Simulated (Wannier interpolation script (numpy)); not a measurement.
# Anomalous Hall conductivity of FeCo by two programs

FeCo, cubic, space group Pm3̄m (No. 221), with a = 2.857 Å. The same cell went through two programs with PBEsol and spin–orbit coupling: the unnamed code with norm-conserving potentials and a cutoff of 1040 eV, Quantum ESPRESSO with norm-conserving potentials and 1116 eV. Both sets of Wannier functions (5 × 5 × 5 k-points) were summed by one script, so the plot compares the states and their Wannier functions, not the sum. Counted along the magnetisation, which points along a cube edge, with Fermi occupations at 300 K.

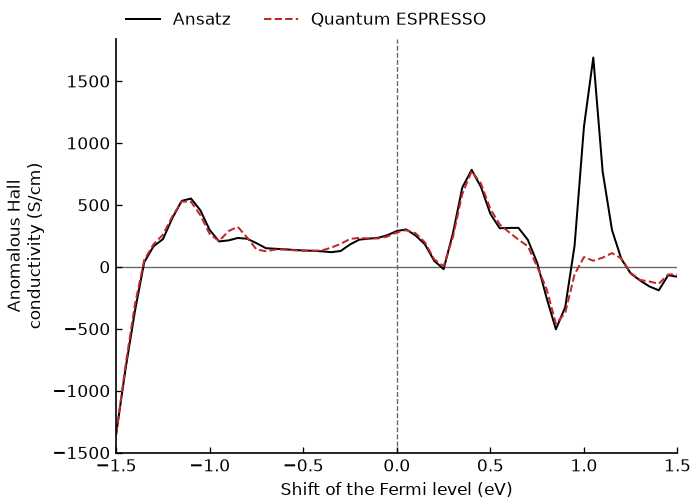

At the Fermi level the anomalous Hall conductivity is 289 with the unnamed code and 278 S/cm with Quantum ESPRESSO. Over the range shown the curves lie at most 1640 S/cm apart, at +1.05 eV, or 97 % of the largest value. Impurity scattering (skew scattering, side jump) isn't included.

Values given without a source come from calculations.

Wall times in the study that this comes from, which may hold more runs than are used here (PBEsol, spin-orbit, FeCo, 2 atoms), on shared hosts:

| program | run | k-mesh | cutoff | hardware | wall time |
| --- | --- | --- | --- | --- | --- |
| Wannier interpolation script | sums over meshes up to 110×110×110 | 5×5×5 | 1040 eV | 4 threads of Intel Xeon at 2.50GHz (Skylake/Cascade Lake) | 14 min |
| Quantum ESPRESSO's pw.x | SCF | 7×7×7 | 1115.7 eV | 4 MPI ranks of Intel Xeon at 2.50GHz (Skylake/Cascade Lake) | 81 s |
| Quantum ESPRESSO's pw.x | states at fixed density | 5×5×5 | 1115.7 eV | 4 MPI ranks of Intel Xeon at 2.50GHz (Skylake/Cascade Lake) | 3.5 min |
| Wannier interpolation script | sums over meshes up to 110×110×110 | 5×5×5 | 1115.7 eV | 4 threads of Intel Xeon at 2.50GHz (Skylake/Cascade Lake) | 11 min |

Each time is that of one step. Some steps read the files of earlier runs, which need not all be listed here.
